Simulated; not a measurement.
## Mg_Hf (−1) in a 96-atom cell of HfO2 (P2_1/c)

One charge state (−1) of a substitutional impurity in HfO2 (P2_1/c), run in a cell of 96 host atoms with 1 Hf taken out and 1 Mg put in.

Calculated with an electronic-structure code; plane-wave PAW DFT, r2SCAN; relaxation and single points of a defect supercell at fixed charge in a uniform background.

## (1) Set-up

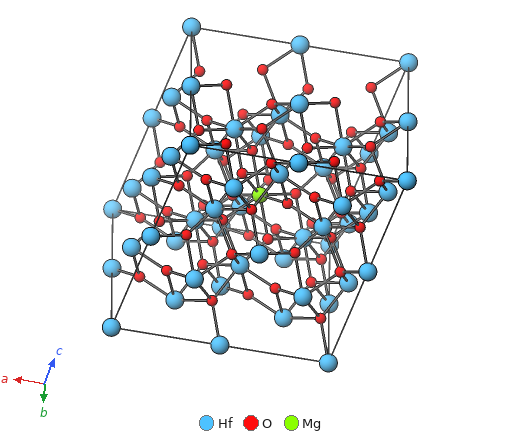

The cell as given, from a free direction (hafnium blue, oxygen red, magnesium green). Bonds to atoms that aren't drawn are left out. Some periodic images of atoms are drawn too.

The cell holds 96 atoms: 31 Hf, 64 O and 1 Mg. Cell: a = 10.229 Å, b = 10.363 Å, c = 10.593 Å, α = 90.0°, β = 99.5°, γ = 90.0°. It derives from HfO2 (space group P2_1/c). Nearest the centre at fractional (0.638, 0.521, 0.604): Mg88 at 0.00 Å, O93 at 2.04 Å, O22 at 2.05 Å, O68 at 2.14 Å, O84 at 2.14 Å, O91 at 2.16 Å, O53 at 2.24 Å, O90 at 2.25 Å. The cell carries charge −1.

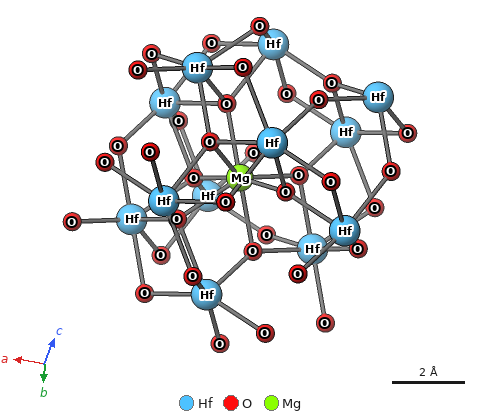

The atoms within 5 Å of the centre.

Known beforehand: the electronic dielectric constant, principal values (4.68, 5.06, 5.10), and the static one, principal values (15.30, 19.46, 21.76), computed on the host (DFPT, PBEsol, on the r2SCAN cell), and a cell off the functional's own equilibrium shifts the ionic part.

The cell's shortest repeat is 10.2 Å.

The run is spin-polarised, with the moment locked to 1 μB.

## (2) Relaxation, r2SCAN

Each atom starts 0.05 Å or so off its site in a random direction. Forces are taken at one point at (¼, ¼, ¼). The cell holds 1 electron more than the neutral one, with a uniform background that keeps it neutral on the whole. The electron count is odd, so at least one spin is unpaired; this run locks the moment at 1 μB.

File qm1_M1.relax/input.yaml:

```yaml
crystal:
  lattice:
    - [5.11472524, 0.0, 0.00439096]
    - [0.0, 5.18131434, 0.0]
    - [-0.8752188, 0.0, 5.22383757]
  atoms:
    - { symbol: Hf, position: [0.27617734, 0.45817284, 0.70826142] }
    - { symbol: Hf, position: [0.72382266, 0.95817284, 0.79173858] }
    - { symbol: Hf, position: [0.72382266, 0.54182716, 0.29173858] }
    - { symbol: Hf, position: [0.27617734, 0.04182716, 0.20826142] }
    - { symbol: O, position: [0.44799697, 0.74237157, 0.97842192] }
    - { symbol: O, position: [0.55200303, 0.24237157, 0.52157808] }
    - { symbol: O, position: [0.55200303, 0.25762843, 0.02157808] }
    - { symbol: O, position: [0.44799697, 0.75762843, 0.47842192] }
    - { symbol: O, position: [0.06994267, 0.33347536, 0.34426322] }
    - { symbol: O, position: [0.93005733, 0.83347536, 0.15573678] }
    - { symbol: O, position: [0.93005733, 0.66652464, 0.65573678] }
    - { symbol: O, position: [0.06994267, 0.16652464, 0.84426322] }
  supercell: [2, 2, 2]
  defects: [{ substitution: { at: 87, symbol: Mg } }]
total_charge: -1
basis:
  ecutwfc: 500
  xc_grid: 2
hamiltonian:
  xc: r2scan
  pseudopotentials: { kind: paw, paw: { folder: soft_1 } }
kpoints:
  mp_grid: { grid: [1, 1, 1], shift: [0.25, 0.25, 0.25] }
magnetization:
  spin_polarized: true
  initial_magnetization: 1
  spin_locking: { lock_magnetization: hard }
scf:
  occupations: { method: fixed }
  max_iter: 100
output:
  forces: true
  charged_corrections:
    epsilon: [[5.04, 0.0, 0.14], [0.0, 5.06, 0.0], [0.14, 0.0, 4.74]]
    static_epsilon: [[21.35, 0.0, 1.58], [0.0, 19.46, 0.0], [1.58, 0.0, 15.71]]
relax:
  f_tol: 0.02
  max_steps: 80
  random_displacement: { amplitude: 0.05, seed: 5964 }
checkpoint:
  write: "../qm1_M1.relax.run"
  compress: false
  write_wavefunctions: true
  write_every: 100000
```

Run with:

```console
> dft run input.yaml --threads 32 --pin off --max-ram 56524MiB --backend cuda --events-out ev --progress --plain --runs-dir out --max-vram 78GiB
```

What it wrote:

```text
[... repeated set-up lines and file paths are left out, and long positions are rounded to six places ...]
Warning: This run holds its total moment fixed (magnetization.spin_locking.lock_magnetization: hard) and mixes its density by anderson or broyden (scf.mixing.algorithm, typed or taken by auto). Slabs  [...]
Engine: dft, aarch64-unknown-linux-gnu
[...]
Pseudopotential: Hf, paw, valence charge 26, recommended cutoff 500 eV (meta_gga), soft_1/Hf.paw
Pseudopotential: O, paw, valence charge 6, recommended cutoff 500 eV (meta_gga), soft_1/O.paw
Pseudopotential: Mg, paw, valence charge 10, recommended cutoff 500 eV (meta_gga), soft_1/Mg.paw
Functional definition: r2SCAN
[...]
Crystal: 96 atoms, lattice volume = 1107.655 Å³
Basis set: ecut = 500 eV, 28081 PW (Γ), exchange–correlation on 150×160×160 points (8 copies of the dense FFT grid, shifted against one another)
[...]
relax step   2: F+E_penalty+E_count = -526240.38751778 eV  Δ(F+E_penalty+E_count) = -1.867e0 eV  max|allowed force component| = 1.216e0 eV/Å  Δτ_max = 0.1343 Å  (12 SCF iters, dr2 threshold 1.00e-4 eV [...]
[... the SCF cycles and remarks between the steps are left out from here to the last step ...]
relax step   8: F+E_penalty+E_count = -526241.15052173 eV  Δ(F+E_penalty+E_count) = +5.972e-2 eV  max|allowed force component| = 5.458e-1 eV/Å  Δτ_max = 0.1000 Å  (11 SCF iters, dr2 threshold 1.28e-5  [...]
relax step  11: F+E_penalty+E_count = -526241.23998800 eV  Δ(F+E_penalty+E_count) = -2.527e-3 eV  max|allowed force component| = 9.046e-2 eV/Å  Δτ_max = 0.0076 Å  (11 SCF iters, dr2 threshold 6.42e-7  [...]
[...]
SCF 13 converged in 10 iterations: F = -526241.244667 eV  dr2 = 3.86e-7
[...]
relax step  14: F+E_penalty+E_count = -526241.24564137 eV  Δ(F+E_penalty+E_count) = -9.739e-4 eV  max|allowed force component| = 1.322e-2 eV/Å  Δτ_max = 0.0059 Å  (8 SCF iters, dr2 threshold 8.50e-7 e [...]
[...]
SCF 16 converged in 2 iterations: F = -526241.245641 eV  dr2 = 2.39e-8
[...]
```

Run time: 38 s. Hardware: 1 × NVIDIA GB200 with 32 threads of Arm Neoverse V2, shared host; peak memory 4.2 GiB; 1.9 min of CPU time.

Step by step:

```tsv
step	energy less that of the first step (eV)	largest force component (eV/Å)
1	0.0000	2.4630
2	-1.8673	1.2160
3	-2.2275	1.1903
4	-2.5412	0.7418
5	-2.6867	0.2417
6	-2.6586	0.3256
7	-2.6901	0.3478
8	-2.6303	0.5458
9	-2.6882	0.3762
10	-2.7173	0.0939
11	-2.7198	0.0905
12	-2.7227	0.0586
13	-2.7245	0.0450
14	-2.7255	0.0132
15	-2.7255	0.0132
```

Relaxation steps 6, 8, 9 were tried and not accepted.

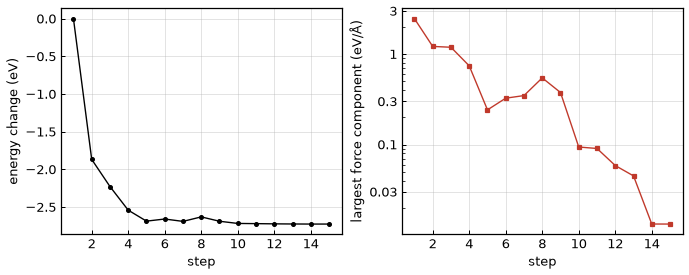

Energy and largest force along the relaxation.

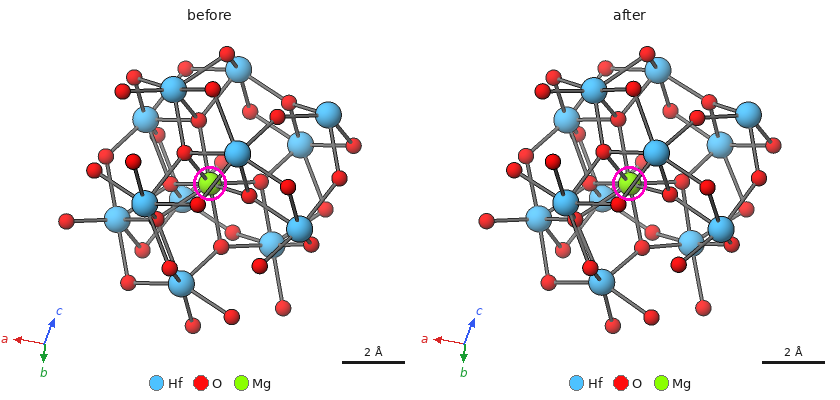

Before and after: the atoms that start within 5 Å of the centre. Mg88, which moves most, is ringed if it is among them.

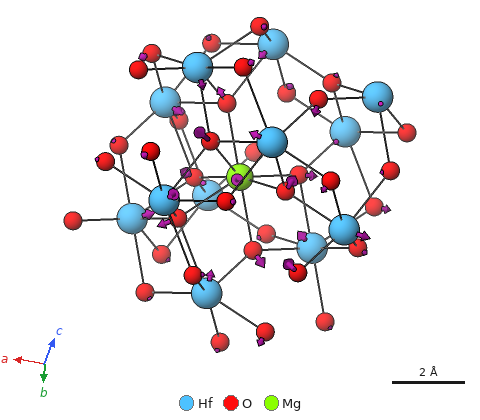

Displacements in the relaxation from the typed sites near the centre, exaggerated, the mean shift taken out; the longest in the cell stands for 0.16 Å.

The atoms that moved most (Å, from the sites as typed, ahead of the random displacement, the mean shift of all atoms taken out):

```tsv
atom	dx	dy	dz	length
Mg88	-0.007	-0.127	-0.090	0.156
O90	0.055	0.079	0.078	0.124
O46	0.034	-0.075	-0.014	0.083
O93	-0.024	-0.072	0.006	0.076
Hf87	-0.031	-0.063	-0.012	0.071
O53	0.032	-0.047	-0.014	0.059
O84	-0.031	0.043	-0.016	0.055
Hf39	-0.051	0.013	-0.002	0.052
```

The largest force component ends at 0.0132 eV/Å, within the tolerance of 0.02 eV/Å. The energy fell by 2.73 eV, counted from the randomly displaced start.

Neighbours of Mg88 at the end:

```tsv
atom	distance (Å)
O22	2.017
O93	2.127
O84	2.142
O68	2.155
O53	2.163
O91	2.244
O90	2.500
Hf2	3.186
```

## (3) Single point

The relaxed structure is kept and the sampling changed to a 2×2×2 shifted mesh. This run also reports how far each state near the gap is spread, and the spin density at the nuclei.

The sampling is now a 2×2×2 shifted mesh.

File qm1_M1.point/input.yaml:

```yaml
crystal:
  checkpoint: "../qm1_M1.relax.run"
  host: checkpoint
total_charge: -1
basis:
  ecutwfc: 500
  xc_grid: 2
hamiltonian:
  xc: r2scan
  pseudopotentials: { kind: paw, paw: { folder: soft_1 } }
kpoints:
  mp_grid: { grid: [2, 2, 2], shift: [0.5, 0.5, 0.5] }
magnetization:
  spin_polarized: true
  initial_magnetization: 1
  spin_locking: { lock_magnetization: hard }
scf:
  occupations: { method: fermi_dirac, width: 0.01 }
  max_iter: 100
output:
  forces: true
  eigenvalues: true
  charged_corrections:
    epsilon: [[5.04, 0.0, 0.14], [0.0, 5.06, 0.0], [0.14, 0.0, 4.74]]
    static_epsilon: [[21.35, 0.0, 1.58], [0.0, 19.46, 0.0], [1.58, 0.0, 15.71]]
    defect_position: [0.638089, 0.520914, 0.604131]
  eigenstates: { localisation: true }
  populations: true
  efg: {}
checkpoint:
  read: "../qm1_M1.relax.run"
  write: "../qm1_M1.point.run"
  compress: false
  write_wavefunctions: false
  write_every: 100000
```

What it wrote:

```text
[...]
crystal.checkpoint: the structure is that of <dir>, a `relax` run, at its step 15: its result, under r2scan at a charge of -1 e; 96 atoms read, 0 with a starting moment; crystal.structure_sha256 for t [...]
Hf: output.efg is read without spin–orbit coupling, which moves field gradients at and beside such atoms by some per cent and up to a factor of two; PAW files take it under magnetization.noncollinear  [...]
[...]
Crystal: 96 atoms, lattice volume = 1107.655 Å³
Basis set: ecut = 500 eV, 28081 PW (Γ), exchange–correlation on 150×160×160 points (8 copies of the dense FFT grid, shifted against one another)
Bands: 722, of which v1, the nominal top of the filled ones, is band 601 counted from 1 (600 counted from 0)
[...]
k-points: 4 of 8 (time reversal used)
[...]
SCF 1 converged in 9 iterations: F = -526241.235821 eV  dr2 = 6.45e-9
[...]
SCF converged after 9 iterations
[...]
--- Löwdin populations: 96 sites ---
[...]
spilling = 0.002776 (of n_electrons = 1201.000000)
[...]
```

It took 21 s on 1 × NVIDIA GB200 with 32 threads; peak memory 5.1 GiB; 4.6 min of CPU time.

Under r2SCAN at a 2×2×2 shifted mesh the largest force component on this structure is 0.01 eV/Å.

From eigenstates.tsv, first k-point; energies on the run's zero. The participation number counts the atoms that a state is spread over, of 96; bands count from 0.

```tsv
spin	band	energy (eV)	occupation	participation	largest share on	share
down	594	11.941	1.00	34.6	O84	0.09
down	595	11.984	1.00	20.3	O90	0.17
down	596	12.016	1.00	21.5	O84	0.16
down	597	12.051	1.00	19.9	O22	0.17
down	598	12.165	1.00	24.5	O84	0.07
down	599	12.226	1.00	23.4	O94	0.07
down	600	12.723	0.00	3.0	O93	0.57
down	601	17.121	0.00	53.6	Hf4	0.04
down	602	17.187	0.00	55.9	Hf64	0.04
down	603	17.300	0.00	62.3	Hf4	0.03
down	604	17.440	0.00	51.2	Hf76	0.04
up	595	11.897	1.00	32.5	O84	0.08
up	596	11.949	1.00	19.5	O90	0.14
up	597	11.994	1.00	41.0	O59	0.05
up	598	12.010	1.00	31.6	O22	0.10
up	599	12.167	1.00	25.3	O84	0.07
up	600	12.230	1.00	27.3	O94	0.06
up	601	17.121	0.00	53.6	Hf4	0.04
up	602	17.183	0.00	54.4	Hf64	0.04
up	603	17.298	0.00	62.1	Hf27	0.03
up	604	17.433	0.00	53.4	Hf76	0.04
up	605	17.451	0.00	48.8	Hf3	0.05
```

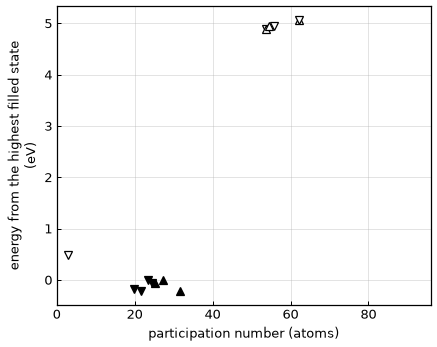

States next to the filling edge at the first k-point: energy against spread. Filled marks are occupied, open marks empty; triangles up and down are the spins.

Under r2SCAN at the first k-point of a 2×2×2 shifted mesh, the highest filled state is spin up, spread over 27 of 96 atoms, and the lowest empty one, 0.49 eV above it, is spin down, spread over 3 of 96 atoms.

The largest moments in the atoms' spheres: O93 0.59, O96 0.07, O22 0.06, O46 0.06, O84 0.06, O11 0.02 μB.

Isotropic hyperfine couplings from the contact spin densities (Fermi contact term with core polarisation, no dipolar part), the largest:

```tsv
atom	isotope	distance from the centre (Å)	contact spin density (e/Å³)	A (MHz)
O93	17O	2.00	0.645	-57.9
Hf39	177Hf	3.96	-0.661	-17.8
Hf85	177Hf	3.42	-0.555	-14.9
O96	17O	3.71	0.128	-11.5
O22	17O	2.10	0.106	-9.5
O46	17O	4.37	0.0876	-7.9
O84	17O	2.17	0.0698	-6.3
Hf2	177Hf	3.26	-0.149	-4.0
Hf64	177Hf	5.18	-0.0976	-2.6
Mg88	25Mg	0.16	-0.0577	2.3
```

From the caveats of place-levels on the r2SCAN run of this state at a 2×2×2 shifted mesh, each cut to its opening words:

- charge −1 (1 μB): it parts from the run at its places by a charge that spreads by about 4.3 Å along one vector (1.7 Å or more is wide), by its potential at epsilon [[5.04, 0, [...]
- charge −1 (1 μB): its displacements don't fall off away from the defect: farther atoms stand 0.013 Å off the host's places
- charge −1 (1 μB): flagged: stability check not made

## (4) Outcome

```
charge                                                                 : −1
total moment                                                           : 1.00 μB, locked in the input
energy gained in the first finished relaxation of this state as set up : 2.73 eV, from the randomly displaced start
largest displacement from the ideal sites                              : 0.16 Å
neighbours of Mg88                                                     : O 2.02, O 2.13, O 2.14, O 2.15, O 2.16, O 2.24 Å
correction by place-levels, image charge and alignment (r2SCAN)        : 0.37 eV
move of Mg88 off its site                                              : 0.16 Å
highest filled state at the first k-point                              : spin up, spread over 27 of 96 atoms
lowest empty state at the first k-point                                : 0.49 eV above it, spin down, spread over 3 of 96 atoms
largest moment in an atom's sphere                                     : 0.59 μB on O93
largest contact hyperfine coupling                                     : -58 MHz (17O, O93)
```

At charge −1 the cell relaxes by 2.73 eV from its start (a figure that depends in part on that start) in its first finished relaxation; after the last one (r2SCAN) atoms stand up to 0.16 Å from the ideal sites; at the first k-point the highest filled state is spread over 27 of 96 atoms and the lowest empty one lies 0.49 eV above it. place-levels (r2SCAN) holds charge −1 at 1 μB, and puts (0/−1) at 0.03 eV and (−1/−2) at 0.32 eV above the valence top, with a gap of 4.60 eV. The energy fell by 2.725 eV from the randomly displaced start; against the sites as typed, Mg88 ends farthest off, by 0.16 Å, once the mean shift is taken out. Against a neutral run at the same places, place-levels reads the difference in charge as wide (4.25 Å where it is widest against the cell, wide from 1.75 Å); the carrier so read can be that of either run. Limits: r2SCAN makes the gap too small and tends to spread out bound carriers; spin–orbit coupling, which can matter with heavy atoms, is left out.

[Logs are printed without paths, hosts, clocks, repeated set-up lines and the standing remarks that a program may print on its own settings, such as how far it seeks lower states.]

[Hosts, paths, dates, database ids (printed as entryN), source tags and the programs' standing remarks are cut or masked in the printed files.]

[A defect's name tells the site on which it was built; relaxed atoms can leave that site.]

[For some hosts the program warned that the k-mesh of the response run may be too coarse for force constants and the static dielectric constant; such warnings are not shown here.]
